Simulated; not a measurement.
# GeP5: from a guess to a relaxed structure, part 2 of 4

Where does this trial cell of GeP5 go when cell and atoms are let free?

DFT PBE, scalar-relativistic, plane waves, PAW.

## 3. Rough relaxation on the coarse mesh

File input.yaml:

```yaml
crystal:
  lattice:
    - [5.59809709, 0.0, 0.0]
    - [-2.79904854, 4.84809429, 0.0]
    - [0.0, 0.0, 4.59335419]
  atoms:
    - { symbol: Ge, position: [0.0, 0.0, 0.0] }
    - { symbol: P, position: [0.33333333, 0.66666667, 0.0] }
    - { symbol: P, position: [0.66666667, 0.33333333, 0.0] }
    - { symbol: P, position: [0.5, 0.0, 0.5] }
    - { symbol: P, position: [0.5, 0.5, 0.5] }
    - { symbol: P, position: [0.0, 0.5, 0.5] }
basis:
  ecutwfc: 420
kpoints:
  mp_grid: { grid: [6, 6, 4] }
hamiltonian:
  xc: pbe
scf:
  occupations: { method: gaussian, width: 0.1 }
  lower_state_search: "off"
output:
  forces: true
  stress: true
  eigenvalues: true
relax:
  adjacent_minimum: "off"
  f_tol: 0.04
  max_steps: 70
  cell: { stress_tol: 0.4 }
```

Started as:

```bash
> dft run input.yaml --threads 1 --pin off --max-ram 2560MiB --backend cpu --events-out ev --progress --plain --runs-dir out
```

The program printed:

```text
Warning: RAYON_NUM_THREADS=1 ignored (pool sized by the plan → 1); use --threads N
Engine: dft, x86_64-unknown-linux-gnu
Pseudopotentials: kind: paw
Pseudopotential: Ge, paw, valence charge 14, recommended cutoff 420 eV (normal), Ge.paw
Pseudopotential: P, paw, valence charge 5, recommended cutoff 420 eV (normal), P.paw
Functional definition: PBE
  parameter kappa = 0.804
  parameter beta = 0.06672455060314922
  exchange = pbe_x(kappa = kappa, mu = beta*pi^2/3)
  correlation = pbe_c(beta = beta)
Crystal: 6 atoms, lattice volume = 124.664 Å³
Basis set: ecut = 420 eV, 2427 PW (Γ), exchange–correlation on 80×80×64 points (8 copies of the dense FFT grid, shifted against one another)
Bands: 26, of which v1, the nominal top of the filled ones, is band 20 counted from 1 (19 counted from 0)
Symmetry: 24 space group operations
Space group: P6/mmm (ITA 191), of the structure as read, at distance tolerance 5.0e-5 Å
k-points: 21 of 144
Non-local potential: Ge, projectors of the file, l = 0: 2, l = 1: 2, l = 2: 3, l = 3: 1
Non-local potential: P, projectors of the file, l = 0: 2, l = 1: 2, l = 2: 2
PAW form: soft (Blöchl's): semilocal exchange-correlation on the pseudo side does not see the compensation charge
PAW one-centre angular grid: Ge, 590 points (default); XC on 64 Gauss nodes
PAW one-centre angular grid: P, 110 points (default); XC on 64 Gauss nodes
Initial density: superposition of atomic densities (neutral atoms: chi_scale 0, normalization atom), corrected by the library's trained network
Initial wavefunctions: pseudopotential atomic-orbital guess
Functional: x = pbe(κ = 0.804, μ = 0.2195149727645171), c = pbe(β = 0.06672455060314922)
SCF iter   1: F=—  HF=-8067.891550 eV  |F-HF|=—  |Δ(HF+E_count)|=         —  Δρ=2.44e-3  dr2=8.76e-3  ethr=1.77e-3  ⟨swp⟩=8.2  Hψ=2974  notcnv=0
preconditioner: auto → Kerker (q_TF=auto, 2.248 Å⁻¹)  [metal: Δε(μ)=0.014 eV  Ē_g=7.066 eV  σ=0.100 eV  W_gap=0.08  n_scr=26 (ndim 8)  ℏωp=17.9 eV  f_vac=0.000  D(μ)=6.77/eV (n_scr^D=70)]
SCF iter   2: F=—  HF=-8067.890615 eV  |F-HF|=—  |Δ(HF+E_count)|=   9.35e-4  Δρ=1.46e-3  dr2=3.16e-3  ethr=2.25e-5  ⟨swp⟩=2.3  Hψ=918  notcnv=0
SCF iter   3: F=—  HF=-8067.891093 eV  |F-HF|=—  |Δ(HF+E_count)|=   4.78e-4  Δρ=4.59e-4  dr2=4.47e-4  ethr=8.10e-6  ⟨swp⟩=2.0  Hψ=875  notcnv=0
SCF iter   4: F=—  HF=-8067.891087 eV  |F-HF|=—  |Δ(HF+E_count)|=   6.99e-6  Δρ=2.17e-4  dr2=1.36e-4  ethr=1.15e-6  ⟨swp⟩=2.0  Hψ=892  notcnv=0
SCF iter   5: F=—  HF=-8067.891102 eV  |F-HF|=—  |Δ(HF+E_count)|=   1.54e-5  Δρ=1.11e-4  dr2=4.33e-5  ethr=3.49e-7  ⟨swp⟩=2.0  Hψ=891  notcnv=0
SCF iter   6: F=—  HF=-8067.891112 eV  |F-HF|=—  |Δ(HF+E_count)|=   1.00e-5  Δρ=3.43e-5  dr2=1.01e-6  ethr=1.11e-7  ⟨swp⟩=2.8  Hψ=1003  notcnv=0
SCF iter   7: F=—  HF=-8067.891112 eV  |F-HF|=—  |Δ(HF+E_count)|=   3.91e-8  Δρ=9.83e-6  dr2=1.30e-7  ethr=2.58e-9  ⟨swp⟩=2.0  Hψ=946  notcnv=0
SCF iter   8: F=-8067.891112 eV  HF=-8067.891112 eV  |F-HF|=1.15e-9  |Δ(HF+E_count)|=   7.12e-8  Δρ=1.38e-6  dr2=3.96e-9  ethr=2.56e-10  ⟨swp⟩=8.7  Hψ=2469  notcnv=0
SCF 1 converged in 8 iterations: F = -8067.891112 eV  dr2 = 3.96e-9
relax step   1: F+E_penalty+E_count = -8067.89111189 eV  Δ(F+E_penalty+E_count) = +0.000e0 eV  max|allowed force component| = 1.634e-16 eV/Å  Δτ_max = 0.0000 Å  P = -11.651 GPa  Ω = 124.664 Å³  (8 SCF iters, dr2 threshold 1.00e-7 eV, accepted)
Crystal: 6 atoms, lattice volume = 107.553 Å³
Basis set: ecut = 420 eV, 2133 PW (Γ), exchange–correlation on 80×80×64 points (8 copies of the dense FFT grid, shifted against one another)
Initial density: handed on by an earlier stage of this run
Initial wavefunctions: those handed on with the density
iter 1 solved again at ethr=4.12e-5 eV; its pass at ethr=3.10e-3 eV (dr2=1.61e-2 eV) is discarded
SCF iter   1: F=—  HF=-8068.888767 eV  |F-HF|=—  |Δ(HF+E_count)|=         —  Δρ=2.85e-3  dr2=1.60e-2  ethr=4.12e-5  ⟨swp⟩=2.0  Hψ=3695  notcnv=0
preconditioner: auto → Kerker (q_TF=auto, 2.304 Å⁻¹)  [metal: Δε(μ)=0.063 eV  Ē_g=7.770 eV  σ=0.100 eV  W_gap=0.32  n_scr=20 (ndim 8)  ℏωp=19.3 eV  f_vac=0.000  D(μ)=7.73/eV (n_scr^D=70)]
SCF iter   2: F=—  HF=-8068.886132 eV  |F-HF|=—  |Δ(HF+E_count)|=   2.63e-3  Δρ=1.62e-3  dr2=4.68e-3  ethr=4.10e-5  ⟨swp⟩=1.1  Hψ=549  notcnv=0
SCF iter   3: F=—  HF=-8068.885070 eV  |F-HF|=—  |Δ(HF+E_count)|=   1.06e-3  Δρ=3.80e-4  dr2=2.52e-4  ethr=1.20e-5  ⟨swp⟩=2.2  Hψ=807  notcnv=0
SCF iter   4: F=—  HF=-8068.885036 eV  |F-HF|=—  |Δ(HF+E_count)|=   3.33e-5  Δρ=1.81e-4  dr2=7.79e-5  ethr=6.46e-7  ⟨swp⟩=2.0  Hψ=871  notcnv=0
SCF iter   5: F=—  HF=-8068.885027 eV  |F-HF|=—  |Δ(HF+E_count)|=   9.52e-6  Δρ=5.87e-5  dr2=8.25e-6  ethr=2.00e-7  ⟨swp⟩=2.1  Hψ=820  notcnv=0
SCF iter   6: F=—  HF=-8068.885027 eV  |F-HF|=—  |Δ(HF+E_count)|=   2.67e-7  Δρ=2.09e-5  dr2=1.14e-6  ethr=2.12e-8  ⟨swp⟩=2.2  Hψ=830  notcnv=0
SCF iter   7: F=-8068.885027 eV  HF=-8068.885027 eV  |F-HF|=7.50e-9  |Δ(HF+E_count)|=   1.25e-7  Δρ=7.03e-6  dr2=7.10e-8  ethr=1.54e-9  ⟨swp⟩=6.2  Hψ=2311  notcnv=0
SCF 2 converged in 7 iterations: F = -8068.885027 eV  dr2 = 7.10e-8
relax step   2: F+E_penalty+E_count = -8068.88502715 eV  Δ(F+E_penalty+E_count) = -9.939e-1 eV  max|allowed force component| = 1.103e-16 eV/Å  Δτ_max = 0.0000 Å  P = -6.191 GPa  Ω = 107.553 Å³  energy of the carried Pulay correction = +2.219e-3 eV  (7 SCF iters, dr2 threshold 6.00e-7 eV, accepted)
Crystal: 6 atoms, lattice volume = 93.489 Å³
Basis set: ecut = 420 eV, 1857 PW (Γ), exchange–correlation on 80×80×64 points (8 copies of the dense FFT grid, shifted against one another)
iter 1 solved again at ethr=3.73e-5 eV; its pass at ethr=3.10e-3 eV (dr2=1.45e-2 eV) is discarded
SCF iter   1: F=—  HF=-8069.066092 eV  |F-HF|=—  |Δ(HF+E_count)|=         —  Δρ=3.57e-3  dr2=1.47e-2  ethr=3.73e-5  ⟨swp⟩=1.7  Hψ=3478  notcnv=0
preconditioner: auto → Kerker (q_TF=auto, 2.358 Å⁻¹)  [metal: Δε(μ)=0.041 eV  Ē_g=8.487 eV  σ=0.100 eV  W_gap=0.23  n_scr=20 (ndim 8)  ℏωp=20.7 eV  f_vac=0.000  D(μ)=4.31/eV (n_scr^D=32)]
SCF iter   2: F=—  HF=-8069.063690 eV  |F-HF|=—  |Δ(HF+E_count)|=   2.40e-3  Δρ=2.17e-3  dr2=5.54e-3  ethr=3.73e-5  ⟨swp⟩=1.0  Hψ=546  notcnv=0
SCF iter   3: F=—  HF=-8069.062241 eV  |F-HF|=—  |Δ(HF+E_count)|=   1.45e-3  Δρ=4.13e-4  dr2=2.20e-4  ethr=1.42e-5  ⟨swp⟩=2.8  Hψ=986  notcnv=0
SCF iter   4: F=—  HF=-8069.062161 eV  |F-HF|=—  |Δ(HF+E_count)|=   7.93e-5  Δρ=2.20e-4  dr2=8.83e-5  ethr=5.63e-7  ⟨swp⟩=2.0  Hψ=854  notcnv=0
SCF iter   5: F=—  HF=-8069.062154 eV  |F-HF|=—  |Δ(HF+E_count)|=   6.91e-6  Δρ=6.90e-5  dr2=8.65e-6  ethr=2.26e-7  ⟨swp⟩=2.3  Hψ=928  notcnv=0
SCF iter   6: F=-8069.062154 eV  HF=-8069.062154 eV  |F-HF|=1.23e-8  |Δ(HF+E_count)|=   6.62e-7  Δρ=2.13e-5  dr2=5.76e-7  ethr=1.54e-9  ⟨swp⟩=3.8  Hψ=2454  notcnv=0
SCF 3 converged in 6 iterations: F = -8069.062154 eV  dr2 = 5.76e-7
relax step   3: F+E_penalty+E_count = -8069.06215375 eV  Δ(F+E_penalty+E_count) = -1.771e-1 eV  max|allowed force component| = 9.252e-17 eV/Å  Δτ_max = 0.0000 Å  P = +3.465 GPa  Ω = 93.489 Å³  energy of the carried Pulay correction = +4.310e-3 eV  (6 SCF iters, dr2 threshold 6.00e-7 eV, accepted)
Crystal: 6 atoms, lattice volume = 97.685 Å³
Basis set: ecut = 420 eV, 1929 PW (Γ), exchange–correlation on 80×80×64 points (8 copies of the dense FFT grid, shifted against one another)
iter 1 solved again at ethr=5.39e-6 eV; its pass at ethr=3.10e-3 eV (dr2=2.10e-3 eV) is discarded
SCF iter   1: F=—  HF=-8069.104233 eV  |F-HF|=—  |Δ(HF+E_count)|=         —  Δρ=1.38e-3  dr2=2.16e-3  ethr=5.39e-6  ⟨swp⟩=2.3  Hψ=3375  notcnv=0
preconditioner: auto → Kerker (q_TF=auto, 2.341 Å⁻¹)  [metal: Δε(μ)=0.062 eV  Ē_g=8.240 eV  σ=0.100 eV  W_gap=0.33  n_scr=20 (ndim 8)  ℏωp=20.2 eV  f_vac=0.000  D(μ)=5.58/eV (n_scr^D=58)]
SCF iter   2: F=—  HF=-8069.103893 eV  |F-HF|=—  |Δ(HF+E_count)|=   3.40e-4  Δρ=8.47e-4  dr2=8.55e-4  ethr=5.39e-6  ⟨swp⟩=1.0  Hψ=546  notcnv=0
SCF iter   3: F=—  HF=-8069.103683 eV  |F-HF|=—  |Δ(HF+E_count)|=   2.10e-4  Δρ=1.49e-4  dr2=3.20e-5  ethr=2.19e-6  ⟨swp⟩=2.4  Hψ=854  notcnv=0
SCF iter   4: F=—  HF=-8069.103665 eV  |F-HF|=—  |Δ(HF+E_count)|=   1.78e-5  Δρ=8.51e-5  dr2=1.36e-5  ethr=8.20e-8  ⟨swp⟩=2.0  Hψ=860  notcnv=0
SCF iter   5: F=—  HF=-8069.103664 eV  |F-HF|=—  |Δ(HF+E_count)|=   1.17e-6  Δρ=2.72e-5  dr2=1.43e-6  ethr=3.48e-8  ⟨swp⟩=2.3  Hψ=926  notcnv=0
SCF iter   6: F=-8069.103664 eV  HF=-8069.103664 eV  |F-HF|=1.34e-8  |Δ(HF+E_count)|=   8.67e-8  Δρ=7.98e-6  dr2=1.09e-7  ethr=1.54e-9  ⟨swp⟩=5.4  Hψ=2240  notcnv=0
SCF 4 converged in 6 iterations: F = -8069.103664 eV  dr2 = 1.09e-7
relax step   4: F+E_penalty+E_count = -8069.10366386 eV  Δ(F+E_penalty+E_count) = -4.151e-2 eV  max|allowed force component| = 4.626e-17 eV/Å  Δτ_max = 0.0000 Å  P = -0.210 GPa  Ω = 97.685 Å³  energy of the carried Pulay correction = +3.657e-3 eV  (6 SCF iters, dr2 threshold 6.00e-7 eV, accepted)
Crystal: 6 atoms, lattice volume = 97.436 Å³
iter 1 solved again at ethr=5.08e-7 eV; its pass at ethr=3.10e-3 eV (dr2=1.98e-4 eV) is discarded
SCF iter   1: F=—  HF=-8069.104627 eV  |F-HF|=—  |Δ(HF+E_count)|=         —  Δρ=3.36e-4  dr2=2.10e-4  ethr=5.08e-7  ⟨swp⟩=2.5  Hψ=3047  notcnv=0
preconditioner: auto → Kerker (q_TF=auto, 2.342 Å⁻¹)  [metal: Δε(μ)=0.081 eV  Ē_g=8.255 eV  σ=0.100 eV  W_gap=0.43  n_scr=20 (ndim 8)  ℏωp=20.3 eV  f_vac=0.000  D(μ)=5.01/eV (n_scr^D=46)]
SCF iter   2: F=—  HF=-8069.104582 eV  |F-HF|=—  |Δ(HF+E_count)|=   4.51e-5  Δρ=1.94e-4  dr2=6.37e-5  ethr=5.08e-7  ⟨swp⟩=1.1  Hψ=548  notcnv=0
SCF iter   3: F=—  HF=-8069.104565 eV  |F-HF|=—  |Δ(HF+E_count)|=   1.68e-5  Δρ=4.69e-5  dr2=1.88e-6  ethr=1.63e-7  ⟨swp⟩=2.2  Hψ=917  notcnv=0
SCF iter   4: F=-8069.104564 eV  HF=-8069.104564 eV  |F-HF|=1.03e-8  |Δ(HF+E_count)|=   1.48e-6  Δρ=1.58e-5  dr2=2.26e-7  ethr=1.28e-9  ⟨swp⟩=6.6  Hψ=2468  notcnv=0
SCF 5 converged in 4 iterations: F = -8069.104564 eV  dr2 = 2.26e-7
relax step   5: F+E_penalty+E_count = -8069.10456364 eV  Δ(F+E_penalty+E_count) = -8.998e-4 eV  max|allowed force component| = 4.472e-17 eV/Å  Δτ_max = 0.0000 Å  P = +0.001 GPa  Ω = 97.436 Å³  energy of the carried Pulay correction = +3.696e-3 eV  (4 SCF iters, dr2 threshold 4.98e-7 eV, accepted)
Basis set: ecut = 420 eV, 1929 PW (Γ), exchange–correlation on 72×72×60 points (8 copies of the dense FFT grid, shifted against one another)
Initial wavefunctions: pseudopotential atomic-orbital guess (no wavefunctions were taken with the density)
iter 1 solved again at ethr=7.77e-8 eV; its pass at ethr=3.10e-3 eV (dr2=3.03e-5 eV) is discarded
SCF iter   1: F=—  HF=-8069.102591 eV  |F-HF|=—  |Δ(HF+E_count)|=         —  Δρ=7.69e-5  dr2=1.15e-6  ethr=7.77e-8  ⟨swp⟩=4.2  Hψ=4578  notcnv=0
preconditioner: auto → Kerker (q_TF=auto, 2.342 Å⁻¹)  [metal: Δε(μ)=0.081 eV  Ē_g=8.256 eV  σ=0.100 eV  W_gap=0.43  n_scr=20 (ndim 8)  ℏωp=20.3 eV  f_vac=0.000  D(μ)=5.03/eV (n_scr^D=46)]
SCF iter   2: F=—  HF=-8069.102596 eV  |F-HF|=—  |Δ(HF+E_count)|=   5.22e-6  Δρ=6.65e-5  dr2=1.98e-6  ethr=2.94e-9  ⟨swp⟩=2.0  Hψ=950  notcnv=0
SCF iter   3: F=—  HF=-8069.102598 eV  |F-HF|=—  |Δ(HF+E_count)|=   1.53e-6  Δρ=2.50e-5  dr2=2.88e-7  ethr=2.94e-9  ⟨swp⟩=2.0  Hψ=923  notcnv=0
SCF iter   4: F=—  HF=-8069.102598 eV  |F-HF|=—  |Δ(HF+E_count)|=   9.42e-9  Δρ=3.62e-6  dr2=9.53e-9  ethr=7.40e-10  ⟨swp⟩=2.0  Hψ=892  notcnv=0
SCF iter   5: F=-8069.102598 eV  HF=-8069.102598 eV  |F-HF|=7.19e-11  |Δ(HF+E_count)|=   8.06e-9  Δρ=6.63e-7  dr2=5.38e-10  ethr=9.85e-12  ⟨swp⟩=5.7  Hψ=2308  notcnv=0
SCF 6 converged in 5 iterations: F = -8069.102598 eV  dr2 = 5.38e-10
relax step   6: F+E_penalty+E_count = -8069.10259795 eV  Δ(F+E_penalty+E_count) = +1.966e-3 eV  max|allowed force component| = 3.701e-17 eV/Å  Δτ_max = 0.0000 Å  P = -0.011 GPa  Ω = 97.436 Å³  stress off target by 9.75e-2 GPa  SCF on the basis re-selected at this cell (its energy is not comparable with the rows above)  (5 SCF iters)
basis re-selected at this cell: Δ(F+E_penalty+E_count) = +1.966e-3 eV, ΔP = -0.012 GPa vs the last step (what re-selecting the basis moved, of the pressure what is left beyond the Pulay correction that the steps carried, after the strain that the cell walked since its last selection, with what the two solves' SCF thresholds leave and, on support functions, any second-order correction that the steps lacked; it is no measure of the basis error at this ecutwfc). The dense FFT grid was sized anew with the basis: this SCF ran on 36×36×30 points, the steps before it on 40×40×32, so part of this shift can come from that change (see relax.cell in the input reference). This SCF's stress stands 9.75e-2 GPa from its target on what of the cell is left free (relax.cell.stress_tol is 4.00e-1 GPa) and its largest allowed force component is 3.70e-17 eV/Å (relax.f_tol is 4.00e-2 eV/Å): within both
SCF converged after 5 iterations
Free energy (F): -8069.102598 eV
Harris-Foulkes:  -8069.102598 eV  (|F-HF|=7.19e-11)
Internal energy: -8069.077438 eV  (E = F + TS)
E sigma→0 (E₀):  -8069.090018 eV
Entropy (-TS):   -0.025160 eV (-4.193 meV/atom)
Fermi energy:    10.377441 eV
--- Per-component energies (eV) ---
  E_band       = -34.598501
  E_kinetic    = 457.748471
  E_local      = -2642.132692  (includes V_loc(G=0)·N_el)
  E_nonlocal   = 580.717530
  E_hartree    = 1137.920084
  E_xc         = -381.692551
  E_vxc        = -367.114814  (∫ρ·V_xc dr)
  E_paw        = -4860.186478  (= ΣΔE_a)
  E_vpaw       = -339.657225  (= ΣTr[D̂ρ^β])
  E_aug_tail   = 0.000339  (compensation charges beyond the density's cutoff)
  E_ewald      = -2361.452142
  E_smearing   = -0.025160  (= −TS)
  E_closure    = 0.000000  (closes the sum)
  Σ components = -8069.102598   (vs F -8069.102598, Δ=0.00e0)
--- Forces (eV/Å), atoms counted from 1 ---
  atom   1  Ge     0.00000000    -0.00000000     0.00000000
  atom   2  P     -0.00000000     0.00000000    -0.00000000
  atom   3  P      0.00000000    -0.00000000     0.00000000
  atom   4  P      0.00000000     0.00000000     0.00000000
  atom   5  P      0.00000000    -0.00000000     0.00000000
  atom   6  P      0.00000000    -0.00000000     0.00000000
  max |Σ_I F_I| component: 1.85e-17 eV/Å
--- Stress (GPa, compression-positive) ---
       -0.065329      -0.000000       0.000000
       -0.000000      -0.065329       0.000000
        0.000000       0.000000       0.097487
  P = ⅓ Tr σ = -0.0111 GPa (-0.111 kbar)
--- Band table (eV; the first three rows and the last of 21) ---
  k-point 0: bands = ["-14.8606", "-14.8503", "-14.8503", "-14.8280", "-14.8280", "-5.7051", "-0.5867", "0.7763", "0.7763", "1.2180", "2.7654", "3.4415", "4.3831", "4.3831", "6.1910", "7.5662", "8.6880", "8.6880", "8.8934", "8.8934", "10.1923", "10.1923", "11.9725", "13.8731", "13.8731", "14.2823"]
  k-point 1: bands = ["-14.8596", "-14.8507", "-14.8507", "-14.8279", "-14.8279", "-5.2463", "-1.2998", "-0.1205", "1.1076", "1.1076", "3.4689", "3.6187", "4.8197", "4.8197", "5.8631", "5.8631", "6.3170", "8.5206", "8.5206", "10.0944", "10.8760", "12.4597", "12.4597", "14.2603", "14.2603", "14.7424"]
  k-point 2: bands = ["-14.8585", "-14.8511", "-14.8511", "-14.8279", "-14.8279", "-4.2637", "-3.1918", "1.0604", "1.5424", "1.5925", "1.5925", "3.7296", "4.4950", "4.4950", "5.7092", "5.7092", "6.8735", "6.8735", "8.9734", "11.0282", "11.0619", "14.1067", "14.8249", "15.1330", "15.1330", "15.1400"]
  k-point 20: bands = ["-14.8580", "-14.8513", "-14.8513", "-14.8276", "-14.8276", "-2.6571", "-2.6571", "-1.5234", "-1.5234", "0.6318", "1.0607", "6.0800", "6.1253", "6.1253", "7.0310", "7.0310", "7.0784", "11.4598", "11.4598", "11.4964", "11.5559", "11.8817", "11.8817", "12.6034", "12.6034", "12.9519"]
--- Relaxed structure (5 steps of the walk, 5 accepted, 1 SCFs on fresh bases) ---
  F+E_penalty+E_count = -8069.10259795 eV   max|allowed force component| = 3.701e-17 eV/Å   (the final SCF, on the basis selected at the relaxed cell)
  cell:  # Å, volume = 97.4361 Å³
    - [5.130290217894945, -2.6455192256584564e-9, 1.584223598081705e-17]
    - [-2.5651451066563857, 4.442961658806586, -7.921117983333692e-18]
    - [1.2998881561449752e-17, 1.4093279759809978e-33, 4.274698283581119]
  atoms:
    - { symbol: Ge, position: [2.86295566875834e-34, 2.0180004852488434e-34, -1.4836824602749686e-67] }
    - { symbol: P, position: [0.3333333333333333, 0.6666666666666666, -6.1844466457151074e-34] }
    - { symbol: P, position: [0.6666666666666667, 0.33333333333333337, 0.0] }
    - { symbol: P, position: [0.5, 5.0944438960659963e-26, 0.5] }
    - { symbol: P, position: [0.5, 0.5000000000000001, 0.5] }
    - { symbol: P, position: [-1.2668758504127538e-18, 0.5, 0.5] }
```

It took 51 s on 1 thread of Intel Xeon at 2.50GHz (Skylake/Cascade Lake), shared host; peak memory 0.42 GiB.

Relaxation path:

| step | energy from step 1 (eV/cell) | largest force component (eV/Å) | pressure (GPa) | volume (Å³) |
| --- | --- | --- | --- | --- |
| 1 | 0.0000 | 0.0000 | -11.65 | 124.66 |
| 2 | -0.9939 | 0.0000 | -6.19 | 107.55 |
| 3 | -1.1710 | 0.0000 | 3.47 | 93.49 |
| 4 | -1.2126 | 0.0000 | -0.21 | 97.68 |
| 5 | -1.2135 | 0.0000 | 0.00 | 97.44 |
| 6 | -1.2115 | 0.0000 | -0.01 | 97.44 |

Step 1 is the start. Step 6 repeats the geometry before it on a plane-wave basis chosen anew for that cell, so its energy need not be comparable with the rows above.

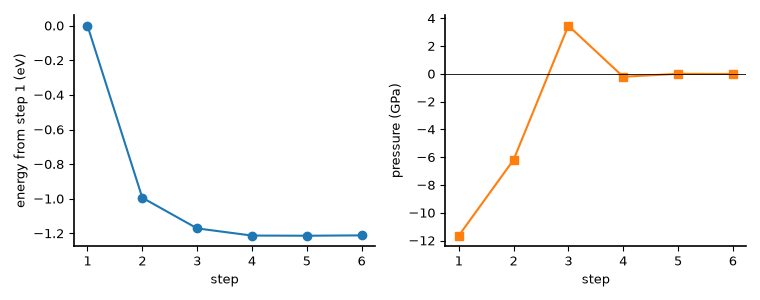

Energy and pressure along the relaxation.

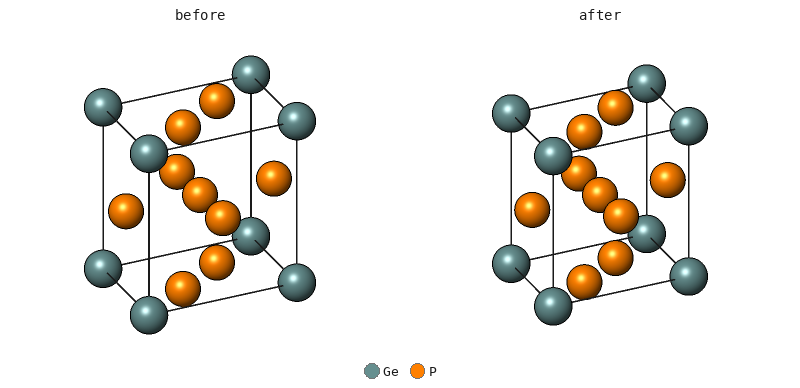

Before and after, at one scale.

|  | before | after | change |
| --- | --- | --- | --- |
| a (Å) | 5.598 | 5.130 | -8.4 % |
| b (Å) | 5.598 | 5.130 | -8.4 % |
| c (Å) | 4.593 | 4.275 | -6.9 % |
| volume (Å³/atom) | 20.78 | 16.24 | -21.8 % |
| shortest distance (Å) | 2.799 | 2.565 | -8.4 % |
| space group (0.01 Å) | P6/mmm | P6/mmm | same |

Forces and stress were held to the start's 24 operations: a distortion of lower symmetry was not tested.

[end of part 2 of 4]
